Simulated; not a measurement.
# BP (F-43m): F_P, q = 0

One charge state (0) of a substitutional impurity in BP (F-43m), run in a cell of 54 host atoms with 1 P taken out and 1 F put in.

Method: plane-wave PAW DFT, r2SCAN; relaxation and single points of a defect supercell.

**1. Set-up**

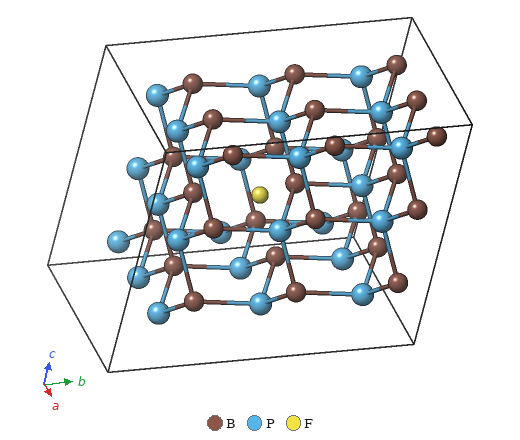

The cell as given, slightly off an axis (boron brown, phosphorus blue, fluorine yellow).

The cell holds 54 atoms: 27 B, 26 P and 1 F. Its edges and angles: a = 9.623 Å, b = 9.623 Å, c = 9.623 Å, α = 60.0°, β = 60.0°, γ = 60.0°. It derives from BP (space group F-43m). Nearest the centre at fractional (0.250, 0.583, 0.583): F10 at 0.00 Å, B35 at 1.96 Å, B29 at 1.96 Å, B17 at 1.96 Å, B33 at 1.96 Å, P28 at 3.21 Å, P14 at 3.21 Å, P6 at 3.21 Å.

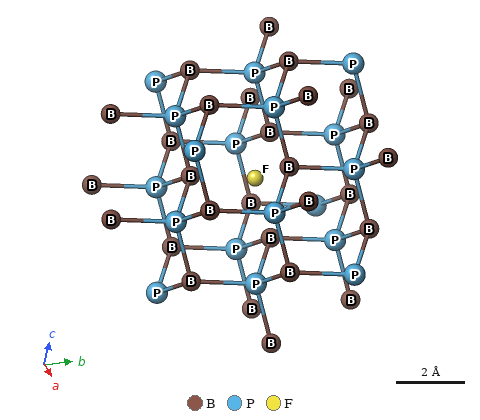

The atoms within 5 Å of the centre.

Coordinates:

```xyz
54
Lattice="0.0000 6.8046 6.8046 6.8046 0.0000 6.8046 6.8046 6.8046 0.0000" Properties=species:S:1:pos:R:3 pbc="T T T"
B     0.0000    0.0000    0.0000
P     3.4023    3.4023    3.4023
B     2.2682    2.2682    0.0000
P     5.6705    5.6705    3.4023
B     4.5364    4.5364    0.0000
P     7.9386    7.9386    3.4023
B     2.2682    0.0000    2.2682
P     5.6705    3.4023    5.6705
B     4.5364    2.2682    2.2682
F     7.9386    5.6705    5.6705
B     6.8046    4.5364    2.2682
P    10.2068    7.9386    5.6705
B     4.5364    0.0000    4.5364
P     7.9386    3.4023    7.9386
B     6.8046    2.2682    4.5364
P    10.2068    5.6705    7.9386
B     9.0727    4.5364    4.5364
P    12.4750    7.9386    7.9386
B     0.0000    2.2682    2.2682
P     3.4023    5.6705    5.6705
B     2.2682    4.5364    2.2682
P     5.6705    7.9386    5.6705
B     4.5364    6.8046    2.2682
P     7.9386   10.2068    5.6705
B     2.2682    2.2682    4.5364
P     5.6705    5.6705    7.9386
B     4.5364    4.5364    4.5364
P     7.9386    7.9386    7.9386
B     6.8046    6.8046    4.5364
P    10.2068   10.2068    7.9386
B     4.5364    2.2682    6.8046
P     7.9386    5.6705   10.2068
B     6.8046    4.5364    6.8046
P    10.2068    7.9386   10.2068
B     9.0727    6.8046    6.8046
P    12.4750   10.2068   10.2068
B     0.0000    4.5364    4.5364
P     3.4023    7.9386    7.9386
B     2.2682    6.8046    4.5364
P     5.6705   10.2068    7.9386
B     4.5364    9.0727    4.5364
P     7.9386   12.4750    7.9386
B     2.2682    4.5364    6.8046
P     5.6705    7.9386   10.2068
B     4.5364    6.8046    6.8046
P     7.9386   10.2068   10.2068
B     6.8046    9.0727    6.8046
P    10.2068   12.4750   10.2068
B     4.5364    4.5364    9.0727
P     7.9386    7.9386   12.4750
B     6.8046    6.8046    9.0727
P    10.2068   10.2068   12.4750
B     9.0727    9.0727    9.0727
P    12.4750   12.4750   12.4750
```

Known beforehand: the electronic dielectric constant, 9.31, and the static one, 9.42, computed on the host (DFPT, PBEsol, on the r2SCAN cell), and a cell off the functional's own equilibrium shifts the ionic part.

The cell's shortest repeat is 9.6 Å.

**2. Geometry, r2SCAN**

Random displacements of about 0.05 Å break the site symmetry at the start, so that the relaxation can reach a distorted minimum if there is one. Forces are taken on a 2×2×2 shifted mesh.

Contents of q0.relax/input.yaml:

```yaml
crystal:
  lattice:
    - [0.0, 2.26818541, 2.26818541]
    - [2.26818541, 0.0, 2.26818541]
    - [2.26818541, 2.26818541, 0.0]
  atoms:
    - { symbol: B, position: [0.0, 0.0, 0.0] }
    - { symbol: P, position: [0.75, 0.75, 0.75] }
  supercell: [3, 3, 3]
  defects: [{ substitution: { at: 9, symbol: F } }]
basis:
  ecutwfc: 500
  xc_grid: 2
hamiltonian:
  xc: r2scan
  pseudopotentials: { kind: paw, paw: { folder: soft_1 } }
kpoints:
  mp_grid: { grid: [2, 2, 2], shift: [0.5, 0.5, 0.5] }
scf:
  occupations: { method: fixed }
  max_iter: 80
output:
  forces: true
  charged_corrections: { epsilon: 9.31, static_epsilon: 9.42 }
relax:
  f_tol: 0.02
  max_steps: 80
  random_displacement: { amplitude: 0.05, seed: 6253 }
checkpoint:
  write: "../q0.relax.run"
  compress: false
  write_wavefunctions: true
  write_every: 100000
```

The run is started by

```sh
> dft run input.yaml --threads 4 --pin off --max-ram 7536MiB --backend cpu --events-out ev --progress --plain --runs-dir out
```

Numbers of over 12 decimals in the logs are rounded to 6 here.

Output:

```text
[... repeated set-up lines and file paths are left out, and long positions are rounded to six places ...]
Engine: dft, aarch64-unknown-linux-gnu
Pseudopotentials: kind: paw
Pseudopotential: B, paw, valence charge 3, recommended cutoff 500 eV (meta_gga), soft_1/B.paw
Pseudopotential: P, paw, valence charge 5, recommended cutoff 500 eV (meta_gga), soft_1/P.paw
Pseudopotential: F, paw, valence charge 7, recommended cutoff 500 eV (meta_gga), soft_1/F.paw
Functional definition: r2SCAN
  parameter k0 = 0.174
  parameter k1 = 0.065
  parameter a1 = 4.9479
  exchange = r2scan_x(k0 = k0, k1 = k1, a1 = a1)
  correlation = r2scan_c
Crystal: 54 atoms, lattice volume = 630.129 Å³
Basis set: ecut = 500 eV, 16049 PW (Γ), exchange–correlation on 144×144×144 points (8 copies of the dense FFT grid, shifted against one another)
Bands: 163, of which v1, the nominal top of the filled ones, is band 109 counted from 1 (108 counted from 0)
Symmetry: 1 space group operations
k-points: 4 of 8 (time reversal used)
Non-local potential: B, projectors of the file, l = 0: 2, l = 1: 2, l = 2: 1
Non-local potential: P, projectors of the file, l = 0: 2, l = 1: 2, l = 2: 1
Non-local potential: F, projectors of the file, l = 0: 2, l = 1: 2, l = 2: 1
PAW form: soft (Blöchl's): semilocal exchange-correlation on the pseudo side does not see the compensation charge
PAW frozen core: B, regenerated for the run's functional (the file was generated under x = pbe(κ = 0.804, μ = 0.219515), c = pbe(β = 0.066725))
PAW frozen core: P, regenerated for the run's functional (the file was generated under x = pbe(κ = 0.804, μ = 0.219515), c = pbe(β = 0.066725))
PAW frozen core: F, regenerated for the run's functional (the file was generated under x = pbe(κ = 0.804, μ = 0.219515), c = pbe(β = 0.066725))
PAW one-centre angular grid: B, 302 points (default); XC on 223 of its mesh's 2233 points in the sphere
PAW one-centre angular grid: P, 302 points (default); XC on 160 Gauss nodes
PAW one-centre angular grid: F, 302 points (default); XC on 160 Gauss nodes
Initial density: superposition of atomic densities (chi_scale 0.1, normalization cell, long waves kept (reshape's long-wave potential 0.78 eV rms))
Initial wavefunctions: pseudopotential atomic-orbital guess
Functional: x = r2scan, c = r2scan; τ floored in thin density (d = 2e-4 eV/Å³)
SCF iter   1: F=—  HF=-24840.654433 eV  |F-HF|=—  |Δ(HF+E_count)|=         —  Δρ=1.88e-1  dr2=3.76e2  dr2_τ=1.17e1  ethr=3.10e-3  ⟨swp⟩=6.0  Hψ=2531  notcnv=0  defer=205
preconditioner: auto → Resta (q_TF=auto, 2.286 Å⁻¹)  ε∞=4.5  [insulator: Δε(μ)=0.053 eV  Ē_g=11.623 eV  n_scr=136 (ndim 8)  ℏωp=21.8 eV  f_vac=0.000  ε∞_Penn≈4.5]
SCF iter   2: F=—  HF=-24813.021722 eV  |F-HF|=—  |Δ(HF+E_count)|=    2.76e1  Δρ=1.27e-1  dr2=6.49e1  dr2_τ=8.15e0  ethr=3.10e-3  ⟨swp⟩=7.2  Hψ=3335  notcnv=0  defer=211
SCF iter   3: F=—  HF=-24796.426025 eV  |F-HF|=—  |Δ(HF+E_count)|=    1.66e1  Δρ=5.17e-2  dr2=1.35e1  dr2_τ=3.89e-1  ethr=3.10e-3  ⟨swp⟩=6.2  Hψ=1648  notcnv=0  defer=204
SCF iter   4: F=—  HF=-24795.211710 eV  |F-HF|=—  |Δ(HF+E_count)|=    1.21e0  Δρ=3.35e-2  dr2=6.24e0  dr2_τ=3.55e-1  ethr=3.10e-3  ⟨swp⟩=5.8  Hψ=1403  notcnv=0  defer=203
SCF iter   5: F=—  HF=-24794.190514 eV  |F-HF|=—  |Δ(HF+E_count)|=    1.02e0  Δρ=4.31e-3  dr2=3.49e-1  dr2_τ=1.91e-2  ethr=2.86e-3  ⟨swp⟩=3.8  Hψ=1154  notcnv=0  defer=203
SCF iter   6: F=—  HF=-24794.129598 eV  |F-HF|=—  |Δ(HF+E_count)|=   6.09e-2  Δρ=1.64e-3  dr2=4.52e-2  dr2_τ=4.69e-4  ethr=1.60e-4  ⟨swp⟩=5.2  Hψ=764  notcnv=0  defer=208
SCF iter   7: F=—  HF=-24794.125448 eV  |F-HF|=—  |Δ(HF+E_count)|=   4.15e-3  Δρ=6.80e-4  dr2=7.92e-3  dr2_τ=1.47e-4  ethr=2.07e-5  ⟨swp⟩=4.8  Hψ=926  notcnv=0  defer=208
SCF iter   8: F=—  HF=-24794.124132 eV  |F-HF|=—  |Δ(HF+E_count)|=   1.32e-3  Δρ=3.84e-4  dr2=1.69e-3  dr2_τ=4.46e-5  ethr=3.63e-6  ⟨swp⟩=4.5  Hψ=947  notcnv=0  defer=208
SCF iter   9: F=—  HF=-24794.123860 eV  |F-HF|=—  |Δ(HF+E_count)|=   2.72e-4  Δρ=2.37e-4  dr2=4.94e-4  dr2_τ=1.52e-5  ethr=7.77e-7  ⟨swp⟩=2.2  Hψ=766  notcnv=0  defer=208
SCF iter  10: F=—  HF=-24794.123757 eV  |F-HF|=—  |Δ(HF+E_count)|=   1.02e-4  Δρ=7.32e-5  dr2=3.72e-5  dr2_τ=1.33e-6  ethr=2.27e-7  ⟨swp⟩=3.0  Hψ=906  notcnv=0  defer=208
SCF iter  11: F=-24794.123750 eV  HF=-24794.123750 eV  |F-HF|=7.32e-8  |Δ(HF+E_count)|=   7.44e-6  Δρ=4.11e-6  dr2=1.51e-7  dr2_τ=1.10e-8  ethr=4.59e-9  ⟨swp⟩=7.2  Hψ=2268  notcnv=0
SCF 1 converged in 11 iterations: F = -24794.123750 eV  dr2 = 1.51e-7
  greatest PAW one-centre occupation: 0.952 electrons in one spin orbital (limit 2), on the F atom at site 9 (counted from 0), in its partial waves of l = 0
relax step   1: F+E_penalty+E_count = -24794.12374981 eV  Δ(F+E_penalty+E_count) = +0.000e0 eV  max|allowed force component| = 1.971e0 eV/Å  Δτ_max = 0.0000 Å  (11 SCF iters, dr2 threshold 1.00e-5 eV, accepted)
[... the SCF cycles and remarks between the steps are left out from here to the last step ...]
relax step   2: F+E_penalty+E_count = -24795.47936635 eV  Δ(F+E_penalty+E_count) = -1.356e0 eV  max|allowed force component| = 9.382e-1 eV/Å  Δτ_max = 0.0804 Å  (6 SCF iters, dr2 threshold 1.00e-4 eV, accepted)
relax step   3: F+E_penalty+E_count = -24795.92587007 eV  Δ(F+E_penalty+E_count) = -4.465e-1 eV  max|allowed force component| = 6.310e-1 eV/Å  Δτ_max = 0.2000 Å  (6 SCF iters, dr2 threshold 5.50e-5 eV, accepted)
relax step   4: F+E_penalty+E_count = -24796.20961825 eV  Δ(F+E_penalty+E_count) = -2.837e-1 eV  max|allowed force component| = 1.060e0 eV/Å  Δτ_max = 0.1942 Å  (6 SCF iters, dr2 threshold 9.02e-5 eV, accepted)
relax step   5: F+E_penalty+E_count = -24796.39911879 eV  Δ(F+E_penalty+E_count) = -1.895e-1 eV  max|allowed force component| = 9.190e-1 eV/Å  Δτ_max = 0.1968 Å  (6 SCF iters, dr2 threshold 1.00e-4 eV, accepted)
relax step   6: F+E_penalty+E_count = -24796.52152228 eV  Δ(F+E_penalty+E_count) = -1.224e-1 eV  max|allowed force component| = 7.982e-2 eV/Å  Δτ_max = 0.1275 Å  (6 SCF iters, dr2 threshold 1.00e-4 eV, accepted)
SCF iter   1: F=—  HF=-24796.521003 eV  |F-HF|=—  |Δ(HF+E_count)|=         —  Δρ=1.40e-3  dr2=1.64e-2  dr2_τ=1.80e-2  ethr=7.16e-5  ⟨swp⟩=5.0  Hψ=1312  notcnv=0  defer=208
SCF iter   2: F=—  HF=-24796.523358 eV  |F-HF|=—  |Δ(HF+E_count)|=   2.36e-3  Δρ=5.49e-4  dr2=1.64e-3  dr2_τ=1.68e-4  ethr=7.51e-6  ⟨swp⟩=3.0  Hψ=1135  notcnv=0  defer=208
SCF iter   3: F=—  HF=-24796.523167 eV  |F-HF|=—  |Δ(HF+E_count)|=   1.91e-4  Δρ=2.63e-4  dr2=3.43e-4  dr2_τ=1.91e-5  ethr=7.50e-7  ⟨swp⟩=2.0  Hψ=906  notcnv=0  defer=208
SCF iter   4: F=—  HF=-24796.523119 eV  |F-HF|=—  |Δ(HF+E_count)|=   4.77e-5  Δρ=5.14e-5  dr2=1.55e-5  dr2_τ=8.93e-7  ethr=1.57e-7  ⟨swp⟩=2.2  Hψ=907  notcnv=0  defer=205
SCF iter   5: F=—  HF=-24796.522901 eV  |F-HF|=—  |Δ(HF+E_count)|=   2.18e-4  Δρ=2.42e-5  dr2=2.79e-6  dr2_τ=2.05e-7  ethr=7.10e-9  ⟨swp⟩=2.8  Hψ=909  notcnv=0  defer=203
SCF iter   6: F=—  HF=-24796.522901 eV  |F-HF|=—  |Δ(HF+E_count)|=   2.31e-7  Δρ=8.02e-6  dr2=3.17e-7  dr2_τ=2.72e-8  ethr=1.28e-9  ⟨swp⟩=2.0  Hψ=906  notcnv=0  defer=203
SCF iter   7: F=-24796.522901 eV  HF=-24796.522901 eV  |F-HF|=3.51e-9  |Δ(HF+E_count)|=   4.47e-8  Δρ=1.63e-6  dr2=1.74e-8  dr2_τ=1.13e-9  ethr=4.59e-11  ⟨swp⟩=5.0  Hψ=2176  notcnv=0
SCF 7 converged in 7 iterations: F = -24796.522901 eV  dr2 = 1.74e-8
relax step   7: F+E_penalty+E_count = -24796.52290114 eV  Δ(F+E_penalty+E_count) = -1.379e-3 eV  max|allowed force component| = 1.508e-2 eV/Å  Δτ_max = 0.0193 Å  (7 SCF iters, accepted)
NSCF: frozen V_eff on 4 k-points
the band table was solved once a step of the walk had ended and its energy, with any forces and stress, was formed, with the checks that follow a solve (4007 applications of the Hamiltonian). They found nothing against the state; [...]
iter 1 solved again at ethr=7.99e-12 eV; its pass at ethr=3.10e-3 eV (dr2=1.74e-8 eV) is discarded
SCF iter   1: F=—  HF=-24796.522901 eV  |F-HF|=—  |Δ(HF+E_count)|=         —  Δρ=1.63e-6  dr2=1.74e-8  dr2_τ=1.13e-9  ethr=7.99e-12  ⟨swp⟩=1.0  Hψ=1820  notcnv=0
SCF iter   2: F=-24796.522901 eV  HF=-24796.522901 eV  |F-HF|=1.47e-9  |Δ(HF+E_count)|=   1.49e-9  Δρ=8.80e-7  dr2=3.97e-9  dr2_τ=2.75e-10  ethr=7.99e-12  ⟨swp⟩=4.0  Hψ=1544  notcnv=0
SCF 8 converged in 2 iterations: F = -24796.522901 eV  dr2 = 3.97e-9
NSCF: frozen V_eff on 4 k-points
the band table was solved once a step of the walk had ended and its energy, with any forces and stress, was formed, with the checks that follow a solve (2462 applications of the Hamiltonian). They found nothing against the state; [...]
SCF converged after 2 iterations
Free energy (F): -24796.522901 eV
Harris-Foulkes:  -24796.522901 eV  (|F-HF|=1.47e-9)
Internal energy: -24796.522901 eV  (E = F + TS)
E sigma→0 (E₀):  -24796.522901 eV
Fermi energy:    9.635272 eV
--- Per-component energies (eV) ---
  E_band       = 429.859693
  E_kinetic    = 3384.420331
  E_local      = -2362.354802  (includes V_loc(G=0)·N_el)
  E_nonlocal   = 1107.081631
  E_hartree    = 745.934785
  E_xc         = -2745.636270
  E_vxc        = -2984.972653  (∫ρ·V_xc dr)
  E_paw        = -17073.404354  (= ΣΔE_a)
  E_vpaw       = -344.855436  (= ΣTr[D̂ρ^β])
  E_aug_tail   = 0.000295  (compensation charges beyond the density's cutoff)
  E_vtau       = 138.670832  (kinetic-family band-sum trace: ∫τ·v_τ [+ j·A + Jᵃ·Aᵃ] dr)
  E_ewald      = -7849.673288
  E_core_change = -2.891230  (= ΣΔE_core)
  E_smearing   = -0.000000  (= −TS)
  E_closure    = -0.000000  (closes the sum)
  Σ components = -24796.522901   (vs F -24796.522901, Δ=0.00e0)
--- Forces (eV/Å), atoms counted from 1 ---
  atom   1  B      0.00000422    -0.00099174    -0.00010019
  atom   2  P      0.00192564    -0.00034235    -0.00013470
  [... 5 atoms left out ...]
  atom   8  P     -0.00402261    -0.00229483    -0.00158949
  [... 1 atom left out ...]
  atom  10  F      0.01138732     0.01324072     0.01500043
  [... 3 atoms left out ...]
  atom  14  P      0.00344708    -0.00145035    -0.00270681
  [... 1 atom left out ...]
  atom  16  P      0.00469668    -0.01408117     0.00780605
  atom  17  B      0.00906541    -0.00582980    -0.00526122
  [... 4 atoms left out ...]
  atom  22  P      0.00156095    -0.00271401     0.00620380
  [... 3 atoms left out ...]
  atom  26  P     -0.00256107     0.00489188    -0.00144890
  [... 2 atoms left out ...]
  atom  29  B     -0.00752409     0.00722379    -0.00541831
  [... 3 atoms left out ...]
  atom  33  B      0.00318010     0.00429098     0.00694448
  [... 1 atom left out ...]
  atom  35  B     -0.00100901     0.00509778    -0.00212740
  [... 19 atoms left out ...]
  max |Σ_I F_I| component: 3.72e-3 eV/Å
--- Band table (eV) ---
  k-point 0: bands = ["-17.8242", "-7.0980", "-6.0936", "-5.4913", [... 155 left out ...] "15.3909", "15.6375", "15.6929", "16.1673"]
  k-point 1: bands = ["-17.8242", "-6.7699", "-6.4211", "-6.0819", [... 155 left out ...] "15.3658", "15.4680", "15.5317", "15.6463"]
  [... further k-points left out ...]
--- Relaxed structure (7 steps of the walk, 7 accepted, 0 SCFs on fresh bases) ---
  F+E_penalty+E_count = -24796.52290114 eV   max|allowed force component| = 1.508e-2 eV/Å
  atoms:
    - { symbol: B, position: [0.000832, -8.911521973092163e-5, -5.717590766010611e-5] }
    - { symbol: P, position: [0.250640, 0.249466, 0.250610] }
    [... 5 atoms left out ...]
    - { symbol: P, position: [0.250965, 0.583449, 0.247769] }
    [... 1 atom left out ...]
    - { symbol: F, position: [0.272892, 0.605525, 0.510232] }
    [... 3 atoms left out ...]
    - { symbol: P, position: [0.250897, 0.917352, 0.248672] }
    [... 1 atom left out ...]
    - { symbol: P, position: [0.250108, 0.915414, 0.582889] }
    - { symbol: B, position: [-0.031030, 0.676668, 0.678283] }
    [... 4 atoms left out ...]
    - { symbol: P, position: [0.583858, 0.251530, 0.582753] }
    [... 3 atoms left out ...]
    - { symbol: P, position: [0.584827, 0.583369, 0.248714] }
    [... 2 atoms left out ...]
    - { symbol: B, position: [0.344211, 0.301455, 0.678269] }
    [... 3 atoms left out ...]
    - { symbol: B, position: [0.335092, 0.667628, 0.328542] }
    [... 1 atom left out ...]
    - { symbol: B, position: [0.343732, 0.676234, 0.678016] }
    [... 19 atoms left out ...]
```

Elapsed: 3.6 min, on 4 threads of Arm Neoverse V1, shared host; peak memory 3 GiB; 14 min of CPU time.

Step by step:

```
step  energy less that of the first step (eV)  largest force component (eV/Å)
   1                                   0.0000                          1.9708
   2                                  -1.3556                          0.9382
   3                                  -1.8021                          0.6310
   4                                  -2.0859                          1.0596
   5                                  -2.2754                          0.9190
   6                                  -2.3978                          0.0798
   7                                  -2.3992                          0.0151
```

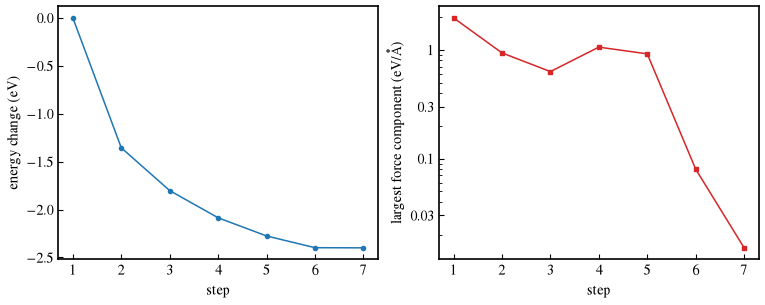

Energy and largest force along the relaxation.

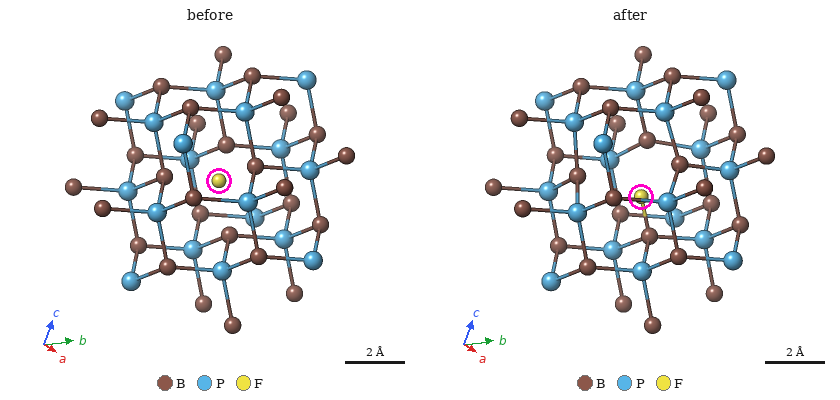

Before and after: the atoms that start within 5 Å of the centre. F10, which moves most, is ringed if it is among them.

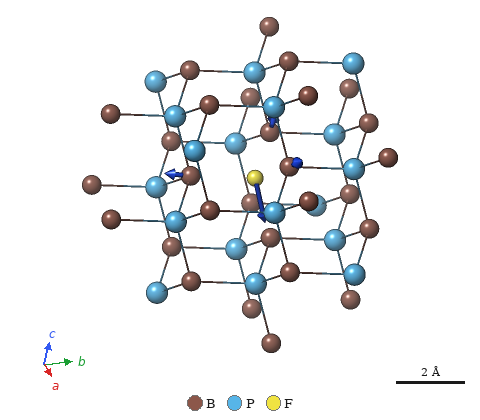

Displacements in the relaxation from the typed sites near the centre, exaggerated, the mean shift taken out; the longest in the cell stands for 0.57 Å.

The atoms that moved most (Å, from the sites as typed, ahead of the random displacement, the mean shift of all atoms taken out):

```
atom      dx      dy      dz  length
 F10  -0.341  -0.342   0.299   0.568
 B17   0.153  -0.132  -0.151   0.252
 B29  -0.132   0.153  -0.151   0.252
 B35   0.148   0.148   0.128   0.245
 B33  -0.020  -0.021   0.011   0.031
 P46  -0.005   0.015   0.007   0.017
  P4   0.015  -0.005   0.006   0.017
 P28  -0.003  -0.006  -0.016   0.017
```

The largest force component ends at 0.0151 eV/Å, within the tolerance of 0.02 eV/Å. The energy fell by 2.40 eV, counted from the randomly displaced start.

Neighbours of F10 at the end:

```csv
atom,distance (Å)
B33,1.428
B17,2.452
B29,2.453
B35,2.490
P8,2.754
P14,2.780
P26,2.781
P46,3.213
P4,3.214
P52,3.248
P22,3.250
P16,3.272
P28,3.273
```

Among the atoms that came to bonding distance: B33–F10 1.43 Å (from 1.96).

(Continued in part 2 of 2.)

[Logs are printed without paths, hosts, clocks, repeated set-up lines and the standing remarks that a program may print on its own settings, such as how far it seeks lower states.]

[Hosts, paths, dates, database ids (printed as entryN), source tags and the programs' standing remarks are cut or masked in the printed files.]

[A defect's name tells the site on which it was built; relaxed atoms can leave that site.]

[For some hosts the program warned that the k-mesh of the response run may be too coarse for force constants and the static dielectric constant; such warnings are not shown here.]
